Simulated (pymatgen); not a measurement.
# The Debye–Waller factor in a powder pattern: Pb

Lead (Pb) in the cubic space group Fm3̄m, with a = 4.950 Å. The lines were computed for Cu Kα₁ radiation (1.5406 Å) by kinematic theory, once with the atoms at rest and then with B factors that average 0.55 Å², 1.10 Å² and 2.20 Å². Each pattern is scaled to its strongest line; the right panel compares each line with its height for atoms at rest, relative to the line at the lowest angle.

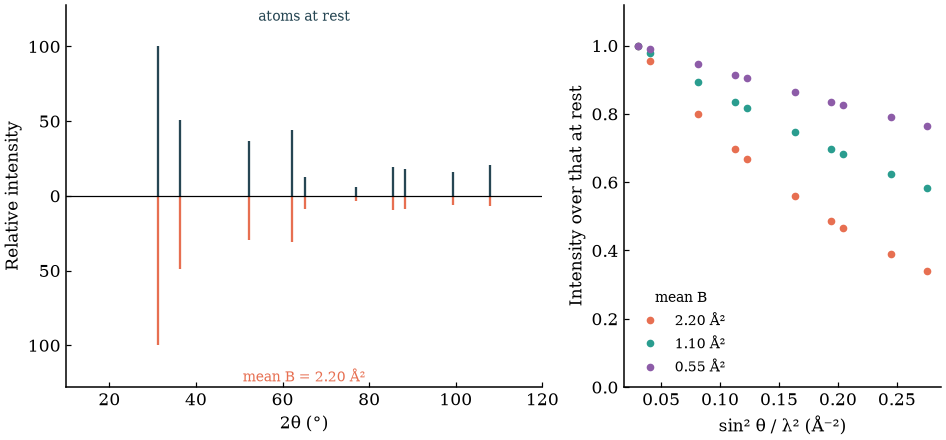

Thermal motion leaves every line where it is and weakens it by exp(−2B sin² θ/λ²), the more the higher the angle. (511) at 107.91°, the line at the highest angle that all runs share, keeps 34 % of its intensity when B averages 2.20 Å², measured against (111) at 31.27°. The formula with that mean B gives 34 %.

Run times and hardware (pymatgen, X-ray powder pattern, Pb): 4 runs, 3.4 to 3.6 s each, on 1 thread of Arm Neoverse N1, shared host.
